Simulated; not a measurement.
**Run report: SiO2, geometry relaxation (part 1 of 2)**

The run: geometry relaxation of SiO2 (P2₁2₁2₁, 24 atoms in the cell). Method and program: DFT LDA, scalar-relativistic, plane waves, PAW, no spin polarisation.

The structure derives from an entry of the Crystallography Open Database. It belongs to a series of runs on one base structure; here: the database's cell, atoms relaxed.

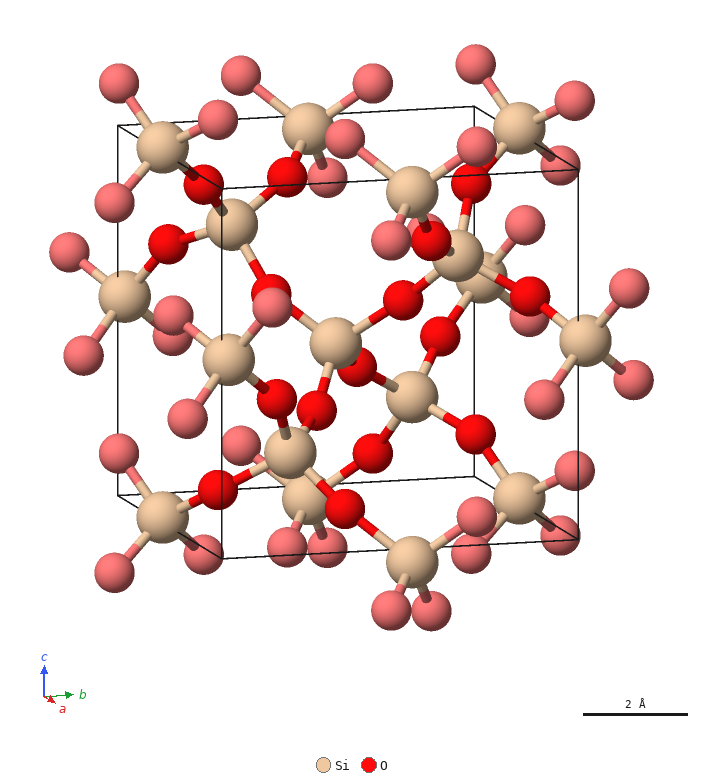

The input geometry (ball-and-stick view of the cell of the calculation, seen slightly off an axis; neighbours outside the cell are drawn fainter). An atom can appear more than once, as a periodic image. Near neighbours in the periodic cell (some may lie outside the picture): Si has 4 O at 1.55 to 1.70 Å; O has 2 Si at 1.55 to 1.70 Å.

Input:
```yaml
crystal:
  lattice:
    - [7.09, 0.0, 0.0]
    - [0.0, 7.22, 0.0]
    - [0.0, 0.0, 7.3]
  atoms:
    - { symbol: Si, position: [0.475, 0.473, 0.468] }
    - { symbol: Si, position: [0.025, 0.527, 0.968] }
    - { symbol: Si, position: [0.525, 0.973, 0.032] }
    - { symbol: Si, position: [0.975, 0.027, 0.532] }
    - { symbol: Si, position: [0.728, 0.741, 0.734] }
    - { symbol: Si, position: [0.772, 0.259, 0.234] }
    - { symbol: Si, position: [0.272, 0.241, 0.766] }
    - { symbol: Si, position: [0.228, 0.759, 0.266] }
    - { symbol: O, position: [0.601, 0.625, 0.598] }
    - { symbol: O, position: [0.899, 0.375, 0.098] }
    - { symbol: O, position: [0.399, 0.125, 0.902] }
    - { symbol: O, position: [0.101, 0.875, 0.402] }
    - { symbol: O, position: [0.093, 0.115, 0.689] }
    - { symbol: O, position: [0.407, 0.885, 0.189] }
    - { symbol: O, position: [0.907, 0.615, 0.811] }
    - { symbol: O, position: [0.593, 0.385, 0.311] }
    - { symbol: O, position: [0.104, 0.685, 0.096] }
    - { symbol: O, position: [0.396, 0.315, 0.596] }
    - { symbol: O, position: [0.896, 0.185, 0.404] }
    - { symbol: O, position: [0.604, 0.815, 0.904] }
    - { symbol: O, position: [0.69, 0.08, 0.129] }
    - { symbol: O, position: [0.81, 0.92, 0.629] }
    - { symbol: O, position: [0.31, 0.58, 0.371] }
    - { symbol: O, position: [0.19, 0.42, 0.871] }
basis:
  ecutwfc: 420
kpoints:
  mp_grid: { grid: [4, 4, 4] }
hamiltonian:
  xc: lda
scf:
  occupations: { method: gaussian, width: 0.02 }
output:
  forces: true
  stress: true
  eigenvalues: true
relax:
  adjacent_minimum: "off"
  f_tol: 0.01
  max_steps: 40
```

Machine: 4 threads of Intel Xeon @ 2.50GHz (Skylake/Cascade Lake), 189 GiB of memory available, shared host.

Run as:
```bash
dft run input.yaml --threads 4 --pin off --max-ram 10240MiB --backend cpu --events-out ev --progress --plain --runs-dir out
```

Output:
```
Warning: output.stress: scf.convergence.dr2_threshold = 1e-7 eV (the SCF's general default) is looser than the 2.4e-9 eV advised for a printed stress (1e-10 eV for each atom of the cell: 24). What an SCF threshold leaves in a stress goes as its square root, and in the free energy as the threshold itself, and one threshold admits the most on a small cell: of the crystals measured, under no hybrid functional and no lock of the moments, on runs that ended without the residual-converged pass, on stresses that held no estimate of that error, the worst erred by over 100 MPa in a component at 1e-7 eV an atom and by under 5 at 1e-10. Every solve of this run answers to scf.convergence.dr2_threshold, and the tensor of one is reported: a single SCF on the reported geometry and on this run's grids (its basis.xc_grid and basis.ecutrho_ratio typed), with scf.convergence.dr2_threshold at 2.4e-9 eV or tighter, prints it and tightens no other solve. Else set scf.convergence.dr2_threshold to 2.4e-9 eV or tighter. The threshold is an SCF's pass mark: one that does not reach it within its budget of iterations ends unconverged, or closes short of it on a stop that the run arms, and scf.convergence.dr2_threshold's page says what that costs each kind of run
Engine: dft, x86_64-unknown-linux-gnu
Pseudopotentials: kind: paw
Pseudopotential: Si, paw, valence charge 4, recommended cutoff 420 eV (normal), Si.paw
Pseudopotential: O, paw, valence charge 6, recommended cutoff 420 eV (normal), O.paw
Functional definition: SPW92
  exchange = slater_x
  correlation = pw_c
Crystal: 24 atoms, lattice volume = 373.686 Å³
Basis set: ecut = 420 eV, 7283 PW (Γ)
Bands: 88, of which v1, the nominal top of the filled ones, is band 64 counted from 1 (63 counted from 0)
Symmetry: 4 space group operations
Space group: P212121 (ITA 19), of the structure as read, at distance tolerance 7.2e-5 Å
k-points: 27 of 64 (time reversal used)
Non-local potential: Si, projectors of the file, l = 0: 2, l = 1: 2, l = 2: 2
Non-local potential: O, projectors of the file, l = 0: 2, l = 1: 2, l = 2: 1
PAW form: soft (Blöchl's): semilocal exchange-correlation on the pseudo side does not see the compensation charge
PAW frozen core: Si, regenerated for the run's functional, and the local potential with it (the file was generated under x = pbe(κ = 0.804, μ = 0.2195149727645171), c = pbe(β = 0.06672455060314922))
PAW frozen core: O, regenerated for the run's functional, and the local potential with it (the file was generated under x = pbe(κ = 0.804, μ = 0.2195149727645171), c = pbe(β = 0.06672455060314922))
PAW one-centre angular grid: Si, 110 points (default); XC on 64 Gauss nodes
PAW one-centre angular grid: O, 110 points (default); XC on 64 Gauss nodes
Initial density: superposition of atomic densities (neutral atoms: chi_scale 0, normalization atom), corrected by the library's trained network
Initial wavefunctions: pseudopotential atomic-orbital guess
Functional: x = slater, c = lda
SCF iter   1: F=—  HF=-13780.378359 eV  |F-HF|=—  |Δ(HF+E_count)|=         —  Δρ=1.19e-2  dr2=4.74e-1  ethr=1.77e-3  ⟨swp⟩=7.7  Hψ=12554  notcnv=0  defer=83
preconditioner: auto → Resta (q_TF=auto, 2.282 Å⁻¹)  ε∞=2.8  [insulator: Δε(μ)=5.250 eV  Ē_g=16.161 eV  σ=0.020 eV  W_gap=1.00  n_scr=80 (ndim 8)  ℏωp=21.7 eV  f_vac=0.277  D(μ)=0.00/eV (n_scr^D=0)  ε∞_Penn≈2.8]
SCF iter   2: F=—  HF=-13780.240805 eV  |F-HF|=—  |Δ(HF+E_count)|=   1.38e-1  Δρ=3.20e-3  dr2=1.18e-2  ethr=3.70e-4  ⟨swp⟩=2.1  Hψ=4192  notcnv=0  defer=510
SCF iter   3: F=—  HF=-13780.237125 eV  |F-HF|=—  |Δ(HF+E_count)|=   3.68e-3  Δρ=1.39e-3  dr2=3.83e-3  ethr=9.25e-6  ⟨swp⟩=2.7  Hψ=3440  notcnv=0  defer=510
SCF iter   4: F=—  HF=-13780.236082 eV  |F-HF|=—  |Δ(HF+E_count)|=   1.04e-3  Δρ=6.85e-4  dr2=1.04e-3  ethr=2.99e-6  ⟨swp⟩=1.9  Hψ=2885  notcnv=0  defer=510
SCF iter   5: F=—  HF=-13780.235370 eV  |F-HF|=—  |Δ(HF+E_count)|=   7.12e-4  Δρ=1.36e-4  dr2=6.92e-5  ethr=8.12e-7  ⟨swp⟩=2.9  Hψ=3454  notcnv=0  defer=510
SCF iter   6: F=-13780.235372 eV  HF=-13780.235370 eV  |F-HF|=2.14e-6  |Δ(HF+E_count)|=   6.10e-7  Δρ=1.83e-5  dr2=2.25e-6  ethr=1.95e-9  ⟨swp⟩=12.6  Hψ=15043  notcnv=0
SCF 1 converged in 6 iterations: F = -13780.235372 eV  dr2 = 2.25e-6
  greatest PAW one-centre occupation: 0.859 electrons in one spin orbital (limit 2), on the O atom at site 20 (counted from 0), in its partial waves of l = 0
relax step   1: F+E_penalty+E_count = -13780.23537177 eV  Δ(F+E_penalty+E_count) = +0.000e0 eV  max|allowed force component| = 2.457e0 eV/Å  Δτ_max = 0.0000 Å  (6 SCF iters, dr2 threshold 2.50e-6 eV, accepted)
Initial density: handed on by an earlier stage of this run
Initial wavefunctions: those handed on with the density
iter 1 solved again at ethr=7.75e-5 eV; its pass at ethr=3.10e-3 eV (dr2=9.92e-2 eV) is discarded
SCF iter   1: F=—  HF=-13780.882802 eV  |F-HF|=—  |Δ(HF+E_count)|=         —  Δρ=5.91e-3  dr2=1.02e-1  ethr=7.75e-5  ⟨swp⟩=1.3  Hψ=7830  notcnv=0  defer=510
preconditioner: auto → Resta (q_TF=auto, 2.282 Å⁻¹)  ε∞=2.8  [insulator: Δε(μ)=5.434 eV  Ē_g=16.313 eV  σ=0.020 eV  W_gap=1.00  n_scr=80 (ndim 8)  ℏωp=21.7 eV  f_vac=0.268  D(μ)=0.00/eV (n_scr^D=0)  ε∞_Penn≈2.8]
SCF iter   2: F=—  HF=-13780.848953 eV  |F-HF|=—  |Δ(HF+E_count)|=   3.38e-2  Δρ=2.62e-3  dr2=1.96e-2  ethr=7.75e-5  ⟨swp⟩=2.7  Hψ=3451  notcnv=0  defer=510
SCF iter   3: F=—  HF=-13780.842437 eV  |F-HF|=—  |Δ(HF+E_count)|=   6.52e-3  Δρ=1.25e-3  dr2=3.80e-3  ethr=1.53e-5  ⟨swp⟩=2.1  Hψ=3417  notcnv=0  defer=510
SCF iter   4: F=—  HF=-13780.841494 eV  |F-HF|=—  |Δ(HF+E_count)|=   9.43e-4  Δρ=2.15e-4  dr2=1.21e-4  ethr=2.97e-6  ⟨swp⟩=2.0  Hψ=3367  notcnv=0  defer=510
SCF iter   5: F=-13780.841505 eV  HF=-13780.841502 eV  |F-HF|=2.35e-6  |Δ(HF+E_count)|=   8.17e-6  Δρ=3.82e-5  dr2=8.40e-6  ethr=7.81e-8  ⟨swp⟩=12.8  Hψ=14244  notcnv=0
SCF 2 converged in 5 iterations: F = -13780.841505 eV  dr2 = 8.40e-6
[... from here on the iterations of each SCF are left out, up to the last one ...]
relax step   2: F+E_penalty+E_count = -13780.84150483 eV  Δ(F+E_penalty+E_count) = -6.061e-1 eV  max|allowed force component| = 1.525e0 eV/Å  Δτ_max = 0.0348 Å  (5 SCF iters, dr2 threshold 1.00e-4 eV, accepted)
preconditioner: auto → Resta (q_TF=auto, 2.282 Å⁻¹)  ε∞=2.8  [insulator: Δε(μ)=5.471 eV  Ē_g=16.381 eV  σ=0.020 eV  W_gap=1.00  n_scr=80 (ndim 8)  ℏωp=21.7 eV  f_vac=0.271  D(μ)=0.00/eV (n_scr^D=0)  ε∞_Penn≈2.8]
SCF 3 converged in 5 iterations: F = -13781.307563 eV  dr2 = 1.67e-5
relax step   3: F+E_penalty+E_count = -13781.30756284 eV  Δ(F+E_penalty+E_count) = -4.661e-1 eV  max|allowed force component| = 7.589e-2 eV/Å  Δτ_max = 0.0762 Å  (5 SCF iters, dr2 threshold 1.00e-4 eV, accepted)
preconditioner: auto → Resta (q_TF=auto, 2.282 Å⁻¹)  ε∞=2.8  [insulator: Δε(μ)=5.457 eV  Ē_g=16.371 eV  σ=0.020 eV  W_gap=1.00  n_scr=80 (ndim 8)  ℏωp=21.7 eV  f_vac=0.271  D(μ)=0.00/eV (n_scr^D=0)  ε∞_Penn≈2.8]
SCF 4 converged in 7 iterations: F = -13781.310242 eV  dr2 = 3.92e-8
relax step   4: F+E_penalty+E_count = -13781.31024220 eV  Δ(F+E_penalty+E_count) = -2.679e-3 eV  max|allowed force component| = 3.330e-3 eV/Å  Δτ_max = 0.0403 Å  (7 SCF iters, dr2 threshold 3.60e-7 eV, accepted)
preconditioner: auto → Resta (q_TF=auto, 2.282 Å⁻¹)  ε∞=2.8  [insulator: Δε(μ)=5.458 eV  Ē_g=16.361 eV  σ=0.020 eV  W_gap=1.00  n_scr=80 (ndim 8)  ℏωp=21.7 eV  f_vac=0.271  D(μ)=0.00/eV (n_scr^D=0)  ε∞_Penn≈2.8]
SCF 5 converged in 2 iterations: F = -13781.310242 eV  dr2 = 1.70e-8
relax step   5: F+E_penalty+E_count = -13781.31024220 eV  Δ(F+E_penalty+E_count) = -3.083e-9 eV  max|allowed force component| = 3.327e-3 eV/Å  Δτ_max = 0.0000 Å  (2 SCF iters, accepted)
preconditioner: auto → Resta (q_TF=auto, 2.282 Å⁻¹)  ε∞=2.8  [insulator: Δε(μ)=5.453 eV  Ē_g=16.309 eV  σ=0.020 eV  W_gap=1.00  n_scr=80 (ndim 8)  ℏωp=21.7 eV  f_vac=0.268  D(μ)=0.00/eV (n_scr^D=0)  ε∞_Penn≈2.8]
SCF 6 converged in 8 iterations: F = -13781.297721 eV  dr2 = 3.86e-8
relax step   6: F+E_penalty+E_count = -13781.29772106 eV  Δ(F+E_penalty+E_count) = +1.252e-2 eV  max|allowed force component| = 1.718e-1 eV/Å  Δτ_max = 0.1635 Å  (8 SCF iters, rejected (line search))
preconditioner: auto → Resta (q_TF=auto, 2.282 Å⁻¹)  ε∞=2.8  [insulator: Δε(μ)=5.518 eV  Ē_g=16.402 eV  σ=0.020 eV  W_gap=1.00  n_scr=80 (ndim 8)  ℏωp=21.7 eV  f_vac=0.270  D(μ)=0.00/eV (n_scr^D=0)  ε∞_Penn≈2.8]
SCF 7 converged in 8 iterations: F = -13781.310751 eV  dr2 = 2.91e-8
relax step   7: F+E_penalty+E_count = -13781.31075127 eV  Δ(F+E_penalty+E_count) = -5.091e-4 eV  max|allowed force component| = 1.550e-2 eV/Å  Δτ_max = 0.0118 Å  (8 SCF iters, accepted)
preconditioner: auto → Resta (q_TF=auto, 2.282 Å⁻¹)  ε∞=2.8  [insulator: Δε(μ)=5.451 eV  Ē_g=16.343 eV  σ=0.020 eV  W_gap=1.00  n_scr=80 (ndim 8)  ℏωp=21.7 eV  f_vac=0.270  D(μ)=0.00/eV (n_scr^D=0)  ε∞_Penn≈2.8]
SCF 8 converged in 8 iterations: F = -13781.311659 eV  dr2 = 3.30e-8
relax step   8: F+E_penalty+E_count = -13781.31165921 eV  Δ(F+E_penalty+E_count) = -9.079e-4 eV  max|allowed force component| = 5.953e-2 eV/Å  Δτ_max = 0.0979 Å  (8 SCF iters, dr2 threshold 2.40e-7 eV, accepted)
preconditioner: auto → Resta (q_TF=auto, 2.282 Å⁻¹)  ε∞=2.8  [insulator: Δε(μ)=5.465 eV  Ē_g=16.376 eV  σ=0.020 eV  W_gap=1.00  n_scr=80 (ndim 8)  ℏωp=21.7 eV  f_vac=0.271  D(μ)=0.00/eV (n_scr^D=0)  ε∞_Penn≈2.8]
SCF 9 converged in 6 iterations: F = -13781.312390 eV  dr2 = 1.64e-6
relax step   9: F+E_penalty+E_count = -13781.31239034 eV  Δ(F+E_penalty+E_count) = -7.311e-4 eV  max|allowed force component| = 2.379e-2 eV/Å  Δτ_max = 0.0506 Å  (6 SCF iters, dr2 threshold 3.54e-6 eV, accepted)
preconditioner: auto → Resta (q_TF=auto, 2.282 Å⁻¹)  ε∞=2.8  [insulator: Δε(μ)=5.451 eV  Ē_g=16.358 eV  σ=0.020 eV  W_gap=1.00  n_scr=80 (ndim 8)  ℏωp=21.7 eV  f_vac=0.271  D(μ)=0.00/eV (n_scr^D=0)  ε∞_Penn≈2.8]
SCF 10 converged in 7 iterations: F = -13781.313355 eV  dr2 = 2.38e-8
relax step  10: F+E_penalty+E_count = -13781.31335467 eV  Δ(F+E_penalty+E_count) = -9.643e-4 eV  max|allowed force component| = 3.185e-2 eV/Å  Δτ_max = 0.0281 Å  (7 SCF iters, accepted)
preconditioner: auto → Resta (q_TF=auto, 2.282 Å⁻¹)  ε∞=2.8  [insulator: Δε(μ)=5.448 eV  Ē_g=16.365 eV  σ=0.020 eV  W_gap=1.00  n_scr=80 (ndim 8)  ℏωp=21.7 eV  f_vac=0.271  D(μ)=0.00/eV (n_scr^D=0)  ε∞_Penn≈2.8]
SCF 11 converged in 7 iterations: F = -13781.314388 eV  dr2 = 1.17e-7
relax step  11: F+E_penalty+E_count = -13781.31438755 eV  Δ(F+E_penalty+E_count) = -1.033e-3 eV  max|allowed force component| = 3.573e-2 eV/Å  Δτ_max = 0.0573 Å  (7 SCF iters, dr2 threshold 1.62e-7 eV, accepted)
preconditioner: auto → Resta (q_TF=auto, 2.282 Å⁻¹)  ε∞=2.8  [insulator: Δε(μ)=5.447 eV  Ē_g=16.351 eV  σ=0.020 eV  W_gap=1.00  n_scr=80 (ndim 8)  ℏωp=21.7 eV  f_vac=0.270  D(μ)=0.00/eV (n_scr^D=0)  ε∞_Penn≈2.8]
SCF 12 converged in 6 iterations: F = -13781.314897 eV  dr2 = 3.38e-7
relax step  12: F+E_penalty+E_count = -13781.31489675 eV  Δ(F+E_penalty+E_count) = -5.092e-4 eV  max|allowed force component| = 1.946e-2 eV/Å  Δτ_max = 0.0166 Å  (6 SCF iters, dr2 threshold 1.28e-6 eV, accepted)
preconditioner: auto → Resta (q_TF=auto, 2.282 Å⁻¹)  ε∞=2.8  [insulator: Δε(μ)=5.448 eV  Ē_g=16.357 eV  σ=0.020 eV  W_gap=1.00  n_scr=80 (ndim 8)  ℏωp=21.7 eV  f_vac=0.271  D(μ)=0.00/eV (n_scr^D=0)  ε∞_Penn≈2.8]
SCF 13 converged in 7 iterations: F = -13781.315368 eV  dr2 = 9.15e-9
relax step  13: F+E_penalty+E_count = -13781.31536785 eV  Δ(F+E_penalty+E_count) = -4.711e-4 eV  max|allowed force component| = 1.636e-2 eV/Å  Δτ_max = 0.0190 Å  (7 SCF iters, dr2 threshold 1.12e-7 eV, accepted)
preconditioner: auto → Resta (q_TF=auto, 2.282 Å⁻¹)  ε∞=2.8  [insulator: Δε(μ)=5.447 eV  Ē_g=16.361 eV  σ=0.020 eV  W_gap=1.00  n_scr=80 (ndim 8)  ℏωp=21.7 eV  f_vac=0.271  D(μ)=0.00/eV (n_scr^D=0)  ε∞_Penn≈2.8]
SCF 14 converged in 7 iterations: F = -13781.315616 eV  dr2 = 1.10e-8
  greatest PAW one-centre occupation: 0.857 electrons in one spin orbital (limit 2), on the O atom at site 20 (counted from 0), in its partial waves of l = 0
relax step  14: F+E_penalty+E_count = -13781.31561608 eV  Δ(F+E_penalty+E_count) = -2.482e-4 eV  max|allowed force component| = 9.645e-3 eV/Å  Δτ_max = 0.0173 Å  (7 SCF iters, accepted)
SCF iter   1: F=—  HF=-13781.317743 eV  |F-HF|=—  |Δ(HF+E_count)|=         —  Δρ=1.35e-3  dr2=4.36e-3  ethr=3.40e-5  ⟨swp⟩=3.3  Hψ=5000  notcnv=0  defer=508
preconditioner: auto → Resta (q_TF=auto, 2.282 Å⁻¹)  ε∞=2.8  [insulator: Δε(μ)=5.445 eV  Ē_g=16.361 eV  σ=0.020 eV  W_gap=1.00  n_scr=80 (ndim 8)  ℏωp=21.7 eV  f_vac=0.272  D(μ)=0.00/eV (n_scr^D=0)  ε∞_Penn≈2.8]
SCF iter   2: F=—  HF=-13781.316485 eV  |F-HF|=—  |Δ(HF+E_count)|=   1.26e-3  Δρ=7.12e-4  dr2=1.20e-3  ethr=3.41e-6  ⟨swp⟩=1.0  Hψ=2754  notcnv=0  defer=508
SCF iter   3: F=—  HF=-13781.316087 eV  |F-HF|=—  |Δ(HF+E_count)|=   3.98e-4  Δρ=1.14e-4  dr2=2.81e-5  ethr=9.34e-7  ⟨swp⟩=2.0  Hψ=3164  notcnv=0  defer=508
SCF iter   4: F=—  HF=-13781.315700 eV  |F-HF|=—  |Δ(HF+E_count)|=   3.86e-4  Δρ=5.46e-5  dr2=7.66e-6  ethr=2.19e-8  ⟨swp⟩=2.0  Hψ=3596  notcnv=0  defer=508
SCF iter   5: F=—  HF=-13781.315699 eV  |F-HF|=—  |Δ(HF+E_count)|=   1.07e-6  Δρ=1.40e-5  dr2=6.58e-7  ethr=5.98e-9  ⟨swp⟩=2.0  Hψ=3027  notcnv=0  defer=508
SCF iter   6: F=-13781.315699 eV  HF=-13781.315699 eV  |F-HF|=2.05e-8  |Δ(HF+E_count)|=   2.75e-8  Δρ=5.33e-6  dr2=9.15e-8  ethr=7.81e-11  ⟨swp⟩=13.2  Hψ=13749  notcnv=0
SCF 15 converged in 6 iterations: F = -13781.315699 eV  dr2 = 9.15e-8
  greatest PAW one-centre occupation: 0.857 electrons in one spin orbital (limit 2), on the O atom at site 21 (counted from 0), in its partial waves of l = 0
relax step  15: F+E_penalty+E_count = -13781.31569918 eV  Δ(F+E_penalty+E_count) = -8.310e-5 eV  max|allowed force component| = 7.281e-3 eV/Å  Δτ_max = 0.0141 Å  (6 SCF iters, accepted)
```

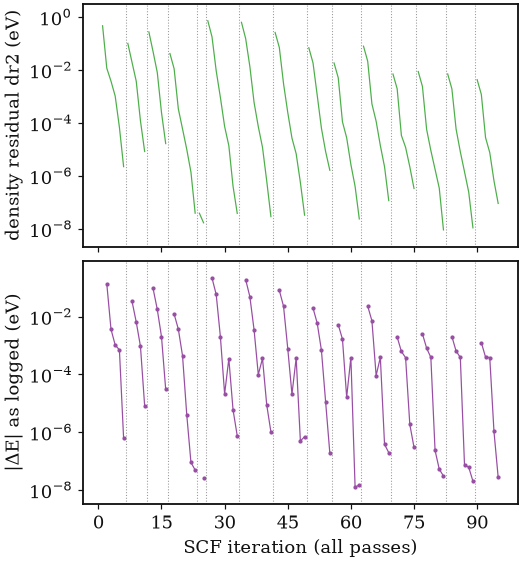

Convergence of the self-consistent field: density residual dr2 and size of the energy change against the SCF iteration. The dotted lines part the SCF passes of the relaxation: geometry steps, rejected trials and re-solves on a re-selected basis. The 15 passes take 2 to 8 iterations each, 95 in all.

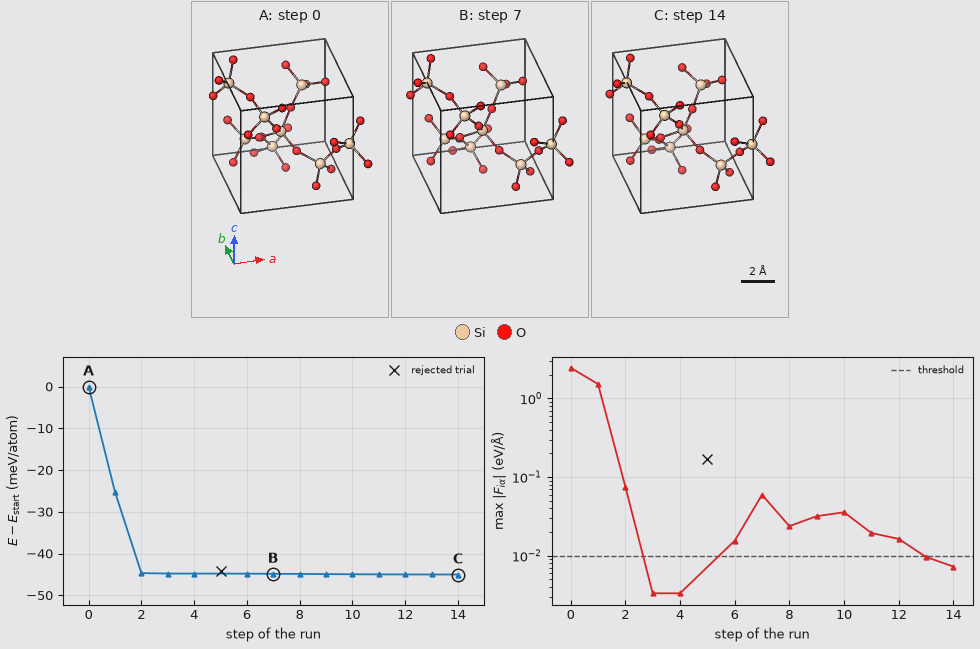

Frames of the relaxation (ball-and-stick view of the cell of the calculation, seen at an oblique angle) above the curves, on which the letters mark them (the first geometry is step 0 here and step 1 in the log).

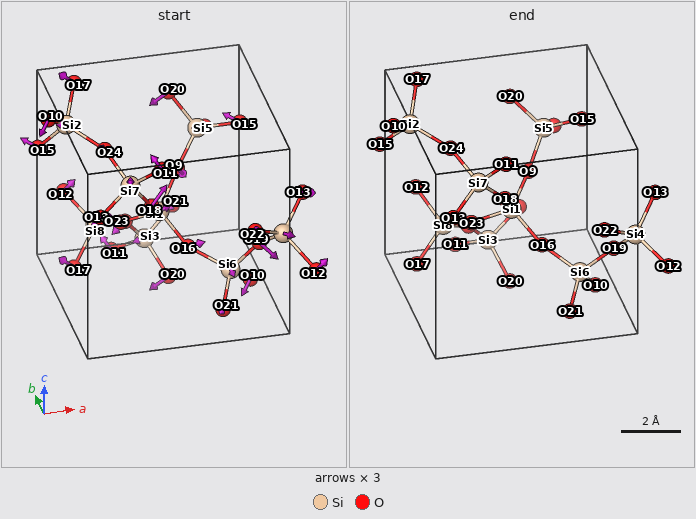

Before (left) and after (right) the relaxation, at one scale (ball-and-stick view of the cell of the calculation, seen at an oblique angle). The pink arrows give the displacements, magnified 3 times. The energy falls by 45.0 meV per atom in 14 geometry steps. Largest force component: 2.5 eV/Å at the start, 0.0073 eV/Å at the end. The line search rejected the trial step at point 5 (counted from 0) and went back. The largest moves, 0.31 Å, are those of O17, O18, O19 and O20. Largest moves by element: O 0.31 Å, Si 0.16 Å. The cell stays as it was. Among the contacts that change: Si1–O9 1.704 → 1.603 Å, Si5–O15 1.660 → 1.603 Å, Si1–O16 1.555 → 1.603 Å, Si1–O23 1.571 → 1.607 Å. Among the angles that change: Si3–O14–Si8 152.3° → 162.8°, Si3–O11–Si7 171.9° → 162.2°, O10–Si2–O15 113.1° → 110.5°. The space group stays P2_12_12_1 (No. 19). (Atoms are counted from 1 in the order of the input.)

Run time: the LDA relaxation behind this (24 atoms in its input) needed 9.5 min of wall time on 4 threads of Intel Xeon at 2.5 GHz (Skylake/Cascade Lake). The machine was shared with other jobs. The program was a development build.
